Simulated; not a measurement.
# W3N4: single-point calculation

- system: W3N4 (P4/mmm, 7 atoms in the cell)
- method: DFT, PBE, plane waves, PAW, no spin polarisation

The structure derives from an entry of the Crystallography Open Database. Figures and captions count atoms from 1; the log counts them from 0 in places.

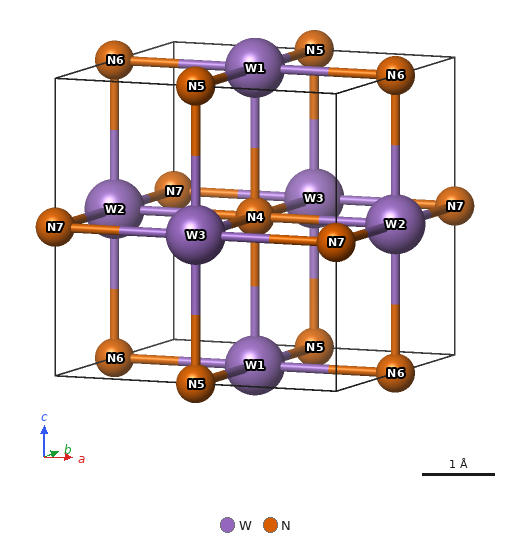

Figure 1. The structure (ball-and-stick view of the cell of the calculation, seen slightly off an axis; atoms are numbered from 1 in the order of the input). An atom can appear more than once, as a periodic image. Near neighbours in the periodic cell (some may lie outside the picture): W has 6 N at 2.10 to 2.13 Å; N has 6 W at 2.10 to 2.13 Å; N has 4 W at 2.10 to 2.13 Å.

## Results in brief

| quantity | value |
| --- | --- |
| outcome | converged |
| space group (tolerance 0.01 Å) | P4/mmm (123) |
| electrons treated | 62 |
| free energy | −32690.7942 eV |
| Fermi energy | 18.549 eV |
| gap on the k-point mesh | none (metallic) |
| pressure | −4.79 GPa |
| largest force (length of the vector) | under 0.001 eV/Å |
| hardware | 2 threads of Intel Xeon @ 2.50GHz (Skylake/Cascade Lake), 192 GiB of memory available, shared host |
| wall time | 6.5 s (CPU time 11 s) |
| peak memory | 0.44 GiB |

## Remarks

Settings chosen away from the usual ones: kpoints.mp_grid.shift set to [0.5, 0.5, 0.5]; scf.occupations.method set to fermi_dirac (from gaussian); scf.occupations.width set to 0.001 (from 0.1). Spin–orbit coupling is left out, which matters for W.

## The input
```yaml
crystal:
  lattice:
    - [4.2582981048, 0.0, 0.0]
    - [0.0, 4.2582981048, 0.0]
    - [0.0, 0.0, 4.1915781214]
  atoms:
    - { symbol: W, position: [0.5, 0.5, 0.0] }
    - { symbol: W, position: [0.0, 0.5, 0.5] }
    - { symbol: W, position: [0.5, 0.0, 0.5] }
    - { symbol: "N", position: [0.5, 0.5, 0.5] }
    - { symbol: "N", position: [0.5, 0.0, 0.0] }
    - { symbol: "N", position: [0.0, 0.5, 0.0] }
    - { symbol: "N", position: [0.0, 0.0, 0.5] }
basis:
  ecutwfc: 420
kpoints:
  mp_grid: { grid: [8, 8, 8], shift: [0.5, 0.5, 0.5] }
hamiltonian:
  xc: pbe
scf:
  occupations: { method: fermi_dirac, width: 0.001 }
output:
  forces: true
  eigenvalues: true
  stress: true
```

Launch command:
```bash
dft run input.yaml --threads 2 --pin off --max-ram 5120MiB --backend cpu --events-out ev --progress --plain --runs-dir out
```

## Log
```
Engine: dft, x86_64-unknown-linux-gnu
Pseudopotentials: kind: paw
Pseudopotential: W, paw, valence charge 14, recommended cutoff 420 eV (normal), W.paw
Pseudopotential: N, paw, valence charge 5, recommended cutoff 420 eV (normal), N.paw
Functional definition: PBE
  parameter kappa = 0.804
  parameter beta = 0.06672455060314922
  exchange = pbe_x(kappa = kappa, mu = beta*pi^2/3)
  correlation = pbe_c(beta = beta)
Crystal: 7 atoms, lattice volume = 76.006 Å³
Basis set: ecut = 420 eV, 1471 PW (Γ), exchange–correlation on 60×60×60 points (8 copies of the dense FFT grid, shifted against one another)
Bands: 38, of which v1, the nominal top of the filled ones, is band 31 counted from 1 (30 counted from 0)
Symmetry: 16 space group operations
Space group: P4/mmm (ITA 123), of the structure as read, at distance tolerance 4.2e-5 Å
k-points: 40 of 512
Non-local potential: W, projectors of the file, l = 0: 3, l = 1: 2, l = 2: 2, l = 3: 1
Non-local potential: N, projectors of the file, l = 0: 2, l = 1: 2, l = 2: 1
PAW form: soft (Blöchl's): semilocal exchange-correlation on the pseudo side does not see the compensation charge
PAW one-centre angular grid: W, 590 points (default); XC on 64 Gauss nodes
PAW one-centre angular grid: N, 110 points (default); XC on 64 Gauss nodes
Initial density: superposition of atomic densities (neutral atoms: chi_scale 0, normalization atom), corrected by the library's trained network
Initial wavefunctions: pseudopotential atomic-orbital guess
Functional: x = pbe(κ = 0.804, μ = 0.2195149727645171), c = pbe(β = 0.06672455060314922)
SCF iter   1: F=—  HF=-32690.801812 eV  |F-HF|=—  |Δ(HF+E_count)|=         —  Δρ=7.52e-3  dr2=3.18e-2  ethr=1.77e-3  ⟨swp⟩=6.7  Hψ=6301  notcnv=0
preconditioner: auto → Resta (q_TF=auto, 2.637 Å⁻¹)  ε∞=9.4  [insulator: Δε(μ)=0.027 eV  Ē_g=9.046 eV  σ=0.001 eV  W_gap=1.00  n_scr=26 (ndim 8)  ℏωp=26.3 eV  f_vac=0.019  D(μ)=0.00/eV (n_scr^D=0)  ε∞_Penn≈9.4]
SCF iter   2: F=—  HF=-32690.795401 eV  |F-HF|=—  |Δ(HF+E_count)|=   6.41e-3  Δρ=4.07e-3  dr2=8.20e-3  ethr=5.13e-5  ⟨swp⟩=2.3  Hψ=2387  notcnv=0  defer=47
SCF iter   3: F=—  HF=-32690.793805 eV  |F-HF|=—  |Δ(HF+E_count)|=   1.60e-3  Δρ=1.50e-3  dr2=1.69e-3  ethr=1.32e-5  ⟨swp⟩=2.0  Hψ=2467  notcnv=0  defer=47
SCF iter   4: F=—  HF=-32690.793763 eV  |F-HF|=—  |Δ(HF+E_count)|=   4.27e-5  Δρ=1.09e-3  dr2=1.77e-3  ethr=2.72e-6  ⟨swp⟩=2.1  Hψ=2469  notcnv=0  defer=47
SCF iter   5: F=—  HF=-32690.793620 eV  |F-HF|=—  |Δ(HF+E_count)|=   1.42e-4  Δρ=8.82e-4  dr2=7.41e-4  ethr=2.72e-6  ⟨swp⟩=2.0  Hψ=1784  notcnv=0  defer=47
SCF iter   6: F=—  HF=-32690.793611 eV  |F-HF|=—  |Δ(HF+E_count)|=   9.54e-6  Δρ=4.82e-4  dr2=2.64e-4  ethr=1.20e-6  ⟨swp⟩=1.3  Hψ=1484  notcnv=0  defer=47
SCF iter   7: F=—  HF=-32690.793606 eV  |F-HF|=—  |Δ(HF+E_count)|=   4.78e-6  Δρ=4.31e-4  dr2=2.14e-4  ethr=4.26e-7  ⟨swp⟩=1.0  Hψ=1473  notcnv=0  defer=47
SCF iter   8: F=—  HF=-32690.793595 eV  |F-HF|=—  |Δ(HF+E_count)|=   1.12e-5  Δρ=1.41e-4  dr2=2.49e-5  ethr=3.46e-7  ⟨swp⟩=1.0  Hψ=1473  notcnv=0  defer=47
SCF iter   9: F=—  HF=-32690.794192 eV  |F-HF|=—  |Δ(HF+E_count)|=   5.97e-4  Δρ=4.99e-5  dr2=3.03e-6  ethr=4.02e-8  ⟨swp⟩=2.2  Hψ=2273  notcnv=0  defer=47
SCF iter  10: F=-32690.794192 eV  HF=-32690.794192 eV  |F-HF|=4.70e-8  |Δ(HF+E_count)|=   5.63e-8  Δρ=8.53e-6  dr2=5.67e-8  ethr=1.61e-10  ⟨swp⟩=10.1  Hψ=6806  notcnv=0
SCF 1 converged in 10 iterations: F = -32690.794192 eV  dr2 = 5.67e-8
  greatest PAW one-centre occupation: 1.000 electrons in one spin orbital (limit 2), on the W atom at site 2 (counted from 0), in its partial waves of l = 0
```

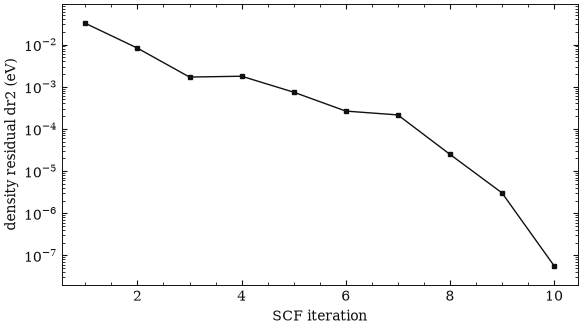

Figure 2. Convergence of the self-consistent field: density residual dr2 against the SCF iteration. The residual falls almost steadily, with no more than small rises.

```
SCF converged after 10 iterations
Free energy (F): -32690.794192 eV
Harris-Foulkes:  -32690.794192 eV  (|F-HF|=4.70e-8)
Internal energy: -32690.794116 eV  (E = F + TS)
E sigma→0 (E₀):  -32690.794154 eV
Entropy (-TS):   -0.000076 eV (-0.011 meV/atom)
Fermi energy:    18.548794 eV
--- Per-component energies (eV) ---
  E_band       = -313.619055
  E_kinetic    = 1873.934243
  E_local      = -3009.358070  (includes V_loc(G=0)·N_el)
  E_nonlocal   = 181.043055
  E_hartree    = 1055.619537
  E_xc         = -1039.975526
  E_vxc        = -1020.508792  (∫ρ·V_xc dr)
  E_paw        = -26195.230929  (= ΣΔE_a)
  E_vpaw       = -449.967079  (= ΣTr[D̂ρ^β])
  E_aug_tail   = 0.000239  (compensation charges beyond the density's cutoff)
  E_ewald      = -5556.826665
  E_smearing   = -0.000076  (= −TS)
  E_closure    = -0.000000  (closes the sum)
  Σ components = -32690.794192   (vs F -32690.794192, Δ=0.00e0)
--- Forces (eV/Å), atoms counted from 1 ---
  atom   1  W     -0.00000000    -0.00000000     0.00000000
  atom   2  W     -0.00000000    -0.00000000     0.00000000
  atom   3  W      0.00000000     0.00000000     0.00000000
  atom   4  N     -0.00000000     0.00000000     0.00000000
  atom   5  N      0.00000000    -0.00000000     0.00000000
  atom   6  N      0.00000000    -0.00000000     0.00000000
  atom   7  N      0.00000000     0.00000000     0.00000000
  max |Σ_I F_I| component: 6.63e-29 eV/Å
--- Stress (GPa, compression-positive) ---
       -8.097153       0.000000       0.000000
        0.000000      -8.097153       0.000000
        0.000000       0.000000       1.833070
  P = ⅓ Tr σ = -4.7871 GPa (-47.871 kbar)
--- Band table (eV; the first three rows and the last of 40) ---
  k-point 0: bands = ["-57.2307", "-57.1732", "-57.1719", "-21.8424", "-21.8167", "-21.8104", "-21.3760", "-21.3573", "-21.3462", "-21.2872", "-21.2674", "-21.2617", "-0.6751", "1.5806", "2.4953", "2.6588", "11.8590", "11.8969", "12.0259", "12.9537", "13.1222", "13.1725", "14.3083", "14.3189", "14.6940", "14.8636", "15.1292", "15.1333", "15.9308", "16.2193", "16.3112", "17.9041", "17.9184", "18.1387", "18.6223", "18.7666", "20.1845", "20.9050"]
  k-point 1: bands = ["-57.2265", "-57.1760", "-57.1732", "-21.8414", "-21.7905", "-21.7710", "-21.3943", "-21.3739", "-21.3440", "-21.3256", "-21.2736", "-21.2710", "-0.4483", "1.7727", "2.6589", "2.7234", "11.1997", "11.6914", "11.7575", "12.5232", "12.7112", "13.1250", "13.3570", "13.7219", "14.6158", "14.9150", "15.3019", "15.5922", "15.6737", "15.6952", "16.1015", "17.7181", "18.5649", "18.8241", "18.9213", "19.9447", "20.5436", "20.8573"]
  k-point 2: bands = ["-57.2191", "-57.1834", "-57.1732", "-21.8211", "-21.7584", "-21.7119", "-21.4271", "-21.4217", "-21.3531", "-21.3445", "-21.2926", "-21.2825", "-0.0928", "2.0743", "2.6486", "3.0849", "10.1863", "11.4402", "11.4410", "11.7765", "12.3396", "12.4085", "12.5097", "13.4407", "14.6219", "14.6385", "15.1066", "15.1263", "15.8418", "16.7844", "16.8209", "17.4275", "18.7716", "19.6385", "19.6926", "20.2809", "20.4181", "20.8062"]
  k-point 39: bands = ["-57.1940", "-57.1911", "-57.1903", "-22.1781", "-21.6651", "-21.6638", "-21.6154", "-21.4287", "-21.4108", "-21.1700", "-21.1689", "-21.1617", "1.7483", "3.7989", "3.8552", "3.9475", "8.0932", "8.1294", "8.1891", "10.4204", "11.0378", "11.0567", "11.0755", "11.1463", "11.2752", "11.2756", "15.6078", "15.9120", "19.2124", "19.2777", "19.5837", "19.6115", "20.0121", "20.0558", "20.7685", "20.9679", "21.1436", "24.0064"]
```
